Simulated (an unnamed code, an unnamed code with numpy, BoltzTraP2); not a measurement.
# Band extrema and thermoelectric coefficients of SnS, part 2 of 3

Aim: where do the bands of SnS have their extrema, how heavy are electrons and holes, and what Seebeck coefficient follows?

unnamed code; DFT PBEsol, scalar-relativistic, plane waves, PAW.

So far. Step 4 (Band mesh and path): On this path the gap is indirect, 0.68 eV, with the valence top between Γ and Z and the conduction bottom between Y and Γ. The least direct gap is 0.80 eV. Step 7 (Effective masses): The refined gap is 0.666 eV, 242 meV under the value on the ground-state mesh, which misses an extremum.

## Step 8: Boltzmann transport at constant relaxation time

Boltzmann transport with one relaxation time: doping only moves the chemical potential, and τ drops out of the Seebeck and Hall coefficients.

This step: DFT PBEsol, scalar-relativistic, plane waves, PAW (unnamed code with numpy post-processing).

This step gave:

```
hole density-of-states mass at 300 K     : 0.511 m_e, all valleys
electron density-of-states mass at 300 K : 0.268 m_e, all valleys; rough where light
gap used                                 : 0.6661 eV
```

Rigid bands, constant relaxation time; rows that the mesh does not resolve are left out. Transport, by row, the first 40 of 46 rows:

| T (K) | doping (cm^-3, + holes) | mu - E_VBM (eV) | S x (uV/K) | S y (uV/K) | S z (uV/K) | sigma/tau x (1/(Ω m s)) | sigma/tau y (1/(Ω m s)) | sigma/tau z (1/(Ω m s)) | kappa_e/tau x (W/(m K s)) | kappa_e/tau y (W/(m K s)) | kappa_e/tau z (W/(m K s)) | S² sigma/tau x (W/(m K² s)) | S² sigma/tau y (W/(m K² s)) | S² sigma/tau z (W/(m K² s)) | R_H, B along z (cm³/C) | Lorenz number (1e-8 V²/K²) | conductivity mass (m_e) | minority/majority carriers | mean S with tau ~ 1/DOS (uV/K) |
| --- | --- | --- | --- | --- | --- | --- | --- | --- | --- | --- | --- | --- | --- | --- | --- | --- | --- | --- | --- |
| 300 | -1.00e21 | 1.084 | -44.5 | -35.7 | -40.9 | 1.40e20 | 6.44e19 | 6.20e19 | 1.00e15 | 4.68e14 | 4.38e14 | 2.77e11 | 8.22e10 | 1.04e11 | -0.00497 | 2.39 | 0.318 | 5.70e-21 | -10.5 |
| 300 | -3.00e20 | 0.9509 | -94 | -45.4 | -63.9 | 4.12e19 | 3.06e19 | 2.36e19 | 2.92e14 | 2.28e14 | 1.78e14 | 3.64e11 | 6.31e10 | 9.64e10 | -0.0134 | 2.44 | 0.266 | 3.20e-18 | -5.2 |
| 300 | -1.00e20 | 0.856 | -152.8 | -55.1 | -68.6 | 8.47e18 | 1.64e19 | 1.01e19 | 7.68e13 | 1.17e14 | 7.96e13 | 1.98e11 | 4.98e10 | 4.77e10 | -0.0436 | 2.61 | 0.242 | 3.80e-16 | 0.6 |
| 300 | -3.00e18 | 0.6673 | -286.1 | -260.4 | -262.4 | 1.51e17 | 7.67e17 | 4.28e17 | 1.31e12 | 4.21e12 | 2.44e12 | 1.24e10 | 5.20e10 | 2.94e10 | -2.04 | 1.97 | 0.188 | 1.90e-11 | -206.9 |
| 300 | -1.00e18 | 0.6356 | -374.8 | -351.2 | -353.4 | 5.06e16 | 2.59e17 | 1.44e17 | 4.24e11 | 1.40e12 | 8.05e11 | 7.10e9 | 3.20e10 | 1.80e10 | -6.15 | 1.93 | 0.186 | 1.90e-10 | -297 |
| 300 | -1.00e17 | 0.5745 | -570.5 | -547.9 | -550.1 | 5.07e15 | 2.61e16 | 1.45e16 | 4.19e10 | 1.39e11 | 8.02e10 | 1.65e9 | 7.83e9 | 4.38e9 | -61.5 | 1.91 | 0.185 | 2.00e-8 | -493.3 |
| 300 | 1.00e17 | 0.1168 | 744.2 | 726.9 | 715.7 | 1.14e15 | 1.23e16 | 4.26e15 | 8.19e9 | 6.55e10 | 2.65e10 | 6.31e8 | 6.49e9 | 2.18e9 | 61.8 | 1.89 | 0.478 | 2.10e-8 | 644.6 |
| 300 | 1.00e18 | 0.0571 | 546.3 | 528.8 | 517.8 | 1.14e16 | 1.23e17 | 4.25e16 | 8.18e10 | 6.54e11 | 2.65e11 | 3.40e9 | 3.43e10 | 1.14e10 | 6.17 | 1.89 | 0.479 | 2.00e-10 | 447 |
| 300 | 3.00e18 | 0.0282 | 452.7 | 434.9 | 424.3 | 3.41e16 | 3.67e17 | 1.27e17 | 2.45e11 | 1.95e12 | 7.92e11 | 6.99e9 | 6.94e10 | 2.28e10 | 2.06 | 1.89 | 0.48 | 2.20e-11 | 354 |
| 300 | 1.00e19 | -0.0043 | 352.4 | 333.7 | 324.6 | 1.13e17 | 1.21e18 | 4.14e17 | 8.11e11 | 6.44e12 | 2.61e12 | 1.40e10 | 1.35e11 | 4.36e10 | 0.615 | 1.89 | 0.486 | 1.90e-12 | 256.3 |
| 300 | 3.00e19 | -0.0367 | 266.2 | 244.9 | 239.9 | 3.35e17 | 3.57e18 | 1.19e18 | 2.41e12 | 1.88e13 | 7.62e12 | 2.37e10 | 2.14e11 | 6.83e10 | 0.204 | 1.89 | 0.498 | 1.80e-13 | 177.6 |
| 300 | 1.00e20 | -0.0803 | 183.1 | 153.8 | 161.2 | 1.11e18 | 1.13e19 | 3.61e18 | 8.06e12 | 6.00e13 | 2.39e13 | 3.71e10 | 2.67e11 | 9.38e10 | 0.0597 | 1.91 | 0.528 | 1.00e-14 | 116.8 |
| 300 | 3.00e20 | -0.1433 | 121 | 78.3 | 100.7 | 3.77e18 | 3.07e19 | 1.08e19 | 2.67e13 | 1.82e14 | 7.09e13 | 5.53e10 | 1.88e11 | 1.09e11 | 0.0186 | 2.06 | 0.56 | 2.90e-16 | 71.8 |
| 300 | 1.00e21 | -0.2933 | 45.6 | 27.4 | 39 | 1.92e19 | 7.88e19 | 4.03e19 | 1.30e14 | 5.50e14 | 2.77e14 | 3.99e10 | 5.92e10 | 6.14e10 | 0.00434 | 2.31 | 0.611 | 2.70e-19 | 12.5 |
| 600 | -1.00e21 | 1.069 | -85.9 | -67.9 | -76.1 | 1.34e20 | 6.25e19 | 5.91e19 | 1.67e15 | 8.72e14 | 7.72e14 | 9.85e11 | 2.88e11 | 3.42e11 | -0.00486 | 2.17 | 0.331 | 6.10e-11 | -19.7 |
| 600 | -3.00e20 | 0.9244 | -161.8 | -91.6 | -117 | 3.97e19 | 2.84e19 | 2.24e19 | 5.04e14 | 4.18e14 | 3.31e14 | 1.04e12 | 2.39e11 | 3.07e11 | -0.0139 | 2.31 | 0.28 | 3.30e-9 | -17.6 |
| 600 | -1.00e20 | 0.8202 | -242.4 | -121.4 | -148.1 | 1.05e19 | 1.38e19 | 9.16e18 | 1.65e14 | 1.91e14 | 1.46e14 | 6.16e11 | 2.03e11 | 2.01e11 | -0.04 | 2.5 | 0.253 | 7.50e-8 | -43.4 |
| 600 | -3.00e19 | 0.7251 | -324.1 | -185.5 | -206 | 2.47e18 | 5.27e18 | 3.22e18 | 5.09e13 | 6.53e13 | 4.86e13 | 2.60e11 | 1.81e11 | 1.36e11 | -0.145 | 2.51 | 0.231 | 1.60e-6 | -115.1 |
| 600 | -1.00e19 | 0.6545 | -403.3 | -265.9 | -283.4 | 7.52e17 | 1.92e18 | 1.14e18 | 1.72e13 | 2.24e13 | 1.64e13 | 1.22e11 | 1.36e11 | 9.16e10 | -0.457 | 2.45 | 0.222 | 1.90e-5 | -197.4 |
| 600 | -3.00e18 | 0.5867 | -499.6 | -364.1 | -380.4 | 2.18e17 | 5.94e17 | 3.51e17 | 5.21e12 | 6.89e12 | 4.98e12 | 5.44e10 | 7.88e10 | 5.08e10 | -1.55 | 2.45 | 0.218 | 2.30e-4 | -296.1 |
| 600 | -1.00e18 | 0.5284 | -591.2 | -455.4 | -472 | 7.22e16 | 2.01e17 | 1.18e17 | 1.79e12 | 2.61e12 | 1.78e12 | 2.52e10 | 4.16e10 | 2.63e10 | -4.67 | 2.64 | 0.217 | 0.0021 | -388.9 |
| 600 | -1.00e17 | 0.4172 | -726.4 | -521.2 | -579.3 | 8.71e15 | 2.57e16 | 1.47e16 | 6.49e11 | 3.00e12 | 1.26e12 | 4.60e9 | 6.97e9 | 4.92e9 | -35.2 | 16.7 | - | 0.15 | -557.9 |
| 600 | 1.00e17 | 0.3205 | 27.4 | 431.4 | 284.3 | 2.85e15 | 1.61e16 | 6.65e15 | 1.40e12 | 4.49e12 | 2.41e12 | 2140000 | 3.00e9 | 5.37e8 | -7.71 | 54 | - | 0.15 | -296.4 |
| 600 | 1.00e18 | 0.2099 | 641.4 | 604.6 | 619.2 | 1.32e16 | 1.06e17 | 3.83e16 | 4.65e11 | 1.60e12 | 8.41e11 | 5.43e9 | 3.87e10 | 1.47e10 | 5.25 | 3.08 | 0.539 | 0.0021 | 520.3 |
| 600 | 3.00e18 | 0.1529 | 565.5 | 516 | 534.6 | 3.92e16 | 3.15e17 | 1.14e17 | 6.11e11 | 3.04e12 | 1.43e12 | 1.25e10 | 8.40e10 | 3.25e10 | 1.81 | 1.81 | 0.542 | 2.40e-4 | 468.8 |
| 600 | 1.00e19 | 0.0897 | 464.5 | 413.3 | 432.8 | 1.31e17 | 1.05e18 | 3.78e17 | 1.74e12 | 9.44e12 | 4.36e12 | 2.82e10 | 1.79e11 | 7.09e10 | 0.544 | 1.66 | 0.543 | 2.10e-5 | 371.7 |
| 600 | 3.00e19 | 0.0301 | 371.5 | 319.7 | 340.4 | 3.95e17 | 3.12e18 | 1.13e18 | 5.14e12 | 2.81e13 | 1.29e13 | 5.45e10 | 3.18e11 | 1.31e11 | 0.18 | 1.66 | 0.547 | 2.20e-6 | 281.7 |
| 600 | 1.00e20 | -0.0418 | 272.1 | 219.3 | 242.9 | 1.36e18 | 1.01e19 | 3.73e18 | 1.74e13 | 9.42e13 | 4.26e13 | 1.00e11 | 4.85e11 | 2.20e11 | 0.053 | 1.69 | 0.557 | 1.70e-7 | 189.9 |
| 600 | 3.00e20 | -0.1263 | 184.3 | 132.5 | 159 | 4.49e18 | 2.82e19 | 1.13e19 | 5.59e13 | 2.89e14 | 1.30e14 | 1.52e11 | 4.94e11 | 2.86e11 | 0.0168 | 1.8 | 0.577 | 1.10e-8 | 113.1 |
| 600 | 1.00e21 | -0.2806 | 93 | 58.7 | 76.2 | 1.83e19 | 7.43e19 | 3.80e19 | 2.46e14 | 9.48e14 | 4.73e14 | 1.58e11 | 2.56e11 | 2.21e11 | 0.00421 | 2.13 | 0.647 | 1.60e-10 | 27.1 |
| 900 | -1.00e21 | 1.046 | -120.2 | -95.8 | -106 | 1.24e20 | 5.94e19 | 5.54e19 | 2.13e15 | 1.17e15 | 1.03e15 | 1.80e12 | 5.45e11 | 6.22e11 | -0.00483 | 2.01 | 0.353 | 2.00e-7 | -28.8 |
| 900 | -3.00e20 | 0.8846 | -206.7 | -136.5 | -162.2 | 3.79e19 | 2.55e19 | 2.06e19 | 6.58e14 | 5.28e14 | 4.22e14 | 1.62e12 | 4.75e11 | 5.42e11 | -0.0143 | 2.13 | 0.302 | 5.20e-6 | -45.4 |
| 900 | -1.00e20 | 0.7661 | -295.1 | -186.4 | -217 | 1.14e19 | 1.11e19 | 7.98e18 | 2.22e14 | 2.25e14 | 1.77e14 | 9.97e11 | 3.85e11 | 3.76e11 | -0.0404 | 2.27 | 0.277 | 7.20e-5 | -94.2 |
| 900 | -3.00e19 | 0.6545 | -393.9 | -264.2 | -294.6 | 3.15e18 | 3.90e18 | 2.64e18 | 6.92e13 | 7.91e13 | 6.12e13 | 4.89e11 | 2.73e11 | 2.29e11 | -0.133 | 2.4 | 0.262 | 0.001 | -176.8 |
| 900 | -1.00e19 | 0.5633 | -483.7 | -342.4 | -374.6 | 1.02e18 | 1.40e18 | 9.23e17 | 2.59e13 | 3.81e13 | 2.60e13 | 2.39e11 | 1.64e11 | 1.30e11 | -0.394 | 2.99 | 0.255 | 0.0098 | -262.7 |
| 900 | -3.00e18 | 0.4743 | -561.6 | -373.8 | -426.7 | 3.35e17 | 4.93e17 | 3.17e17 | 1.57e13 | 4.39e13 | 2.28e13 | 1.06e11 | 6.89e10 | 5.77e10 | -1.12 | 7.99 | - | 0.094 | -347.5 |
| 900 | -1.00e18 | 0.419 | -565.3 | -261.5 | -364 | 1.72e17 | 2.89e17 | 1.75e17 | 1.95e13 | 6.52e13 | 3.25e13 | 5.50e10 | 1.98e10 | 2.32e10 | -1.78 | 20.5 | - | 0.39 | -378.6 |
| 900 | -1.00e17 | 0.3859 | -511.9 | -95.3 | -235.6 | 1.21e17 | 2.40e17 | 1.35e17 | 2.49e13 | 7.65e13 | 4.00e13 | 3.16e10 | 2.18e9 | 7.50e9 | -1.87 | 31.7 | - | 0.91 | -367.5 |
| 900 | 1.00e17 | 0.3783 | -489.5 | -47.7 | -194 | 1.12e17 | 2.36e17 | 1.30e17 | 2.64e13 | 7.79e13 | 4.15e13 | 2.69e10 | 5.37e8 | 4.88e9 | -1.81 | 33.9 | - | 0.91 | -359.1 |
| 900 | 1.00e18 | 0.3454 | -336.1 | 165.1 | 21.2 | 8.73e16 | 2.40e17 | 1.19e17 | 3.26e13 | 7.64e13 | 4.45e13 | 9.86e9 | 6.54e9 | 53700000 | -1.2 | 38.2 | - | 0.39 | -285.9 |

Mean of the diagonal. Table of Seebeck coefficient by p-type doping:

| p-type doping (cm^-3) | 300 K (μV/K) | 600 K (μV/K) | 900 K (μV/K) |
| --- | --- | --- | --- |
| 1.0e17 | 729 | 248 | -244 |
| 1.0e18 | 531 | 622 | -49.9 |
| 3.0e18 | 437 | 539 | 270 |
| 1.0e19 | 337 | 437 | 440 |
| 3.0e19 | 250 | 344 | 388 |
| 1.0e20 | 166 | 245 | 291 |
| 3.0e20 | 100 | 159 | 201 |
| 1.0e21 | 37.3 | 76 | 114 |

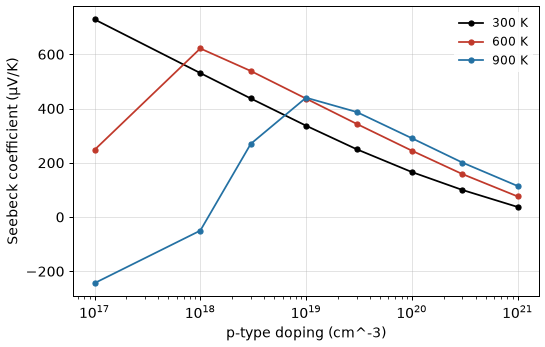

Seebeck coefficient against p-type doping.

The density of states has structure finer than the step of the table below, so its rows give means over 0.25 eV, whole bins alone (the curve runs from -1.5 to 2.16 eV). Peaks (eV: height): -1.100: 6.63, -0.600: 8.83, 1.900: 5.90.

Density of states against energy, zero at the valence-band maximum; means over each step:

| energy (eV) | density of states (states/eV/cell) |
| --- | --- |
| -1.25 | 5.06 |
| -1.00 | 5.45 |
| -0.75 | 6.15 |
| -0.50 | 3.87 |
| -0.25 | 0.991 |
| 0.00 | 0.167 |
| 0.25 | 0 |
| 0.50 | 0 |
| 0.75 | 0.0835 |
| 1.00 | 0.908 |
| 1.25 | 2.43 |
| 1.50 | 3.44 |
| 1.75 | 4.78 |
| 2.00 | 4.76 |

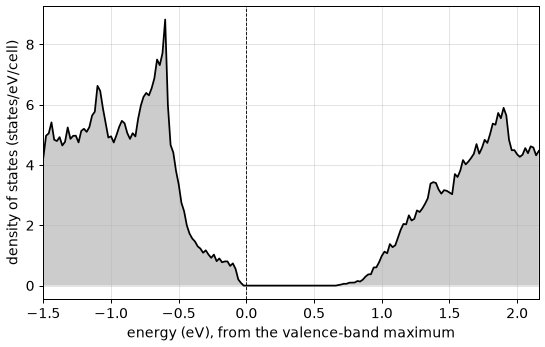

Density of states, plotted against energy.

The hot, lightly doped rows show conduction by both carriers. Its onset is set by the gap, which a semilocal level does not get right.

Settings: bands on 6×12×12 points, 1264 star functions (5 a point), sums on 28×81×72; no shift of the gap.

The thermal density-of-states mass of electrons, 0.27 mₑ, differs from 0.37 mₑ from the curvature and the valley count: the parabola holds only over less than kT, as along a flat, narrow band, or the sum near the edge is coarse.

## Step 9: BoltzTraP2

BoltzTraP2 reads the same dense bands, as an independent check.

This step: DFT PBEsol, scalar-relativistic, plane waves, PAW; rigid bands, constant relaxation time (BoltzTraP2 26.3.1).

Command:

```
> btp2 -vv -n 4 interpolate -m 5 -e -0.1 -E 0.1 boltztrap.boltztrap
> btp2 -vv -n 4 integrate interpolation.bt2 300:1000:300
```

It took 6.3 s on 4 threads of Arm Neoverse N1, shared host; peak memory 1.4 GiB.

(Part 2 of 3 ends here.)

[Launcher and loader lines and one remark on files are left out of these logs.]

[Logs are printed without paths, hosts, clocks, repeated set-up lines and the standing remarks that a program may print on its own settings, such as how far it seeks lower states.]

[Hosts, paths, dates, database ids (printed as entryN), source tags and the programs' standing remarks are cut or masked in the printed files.]
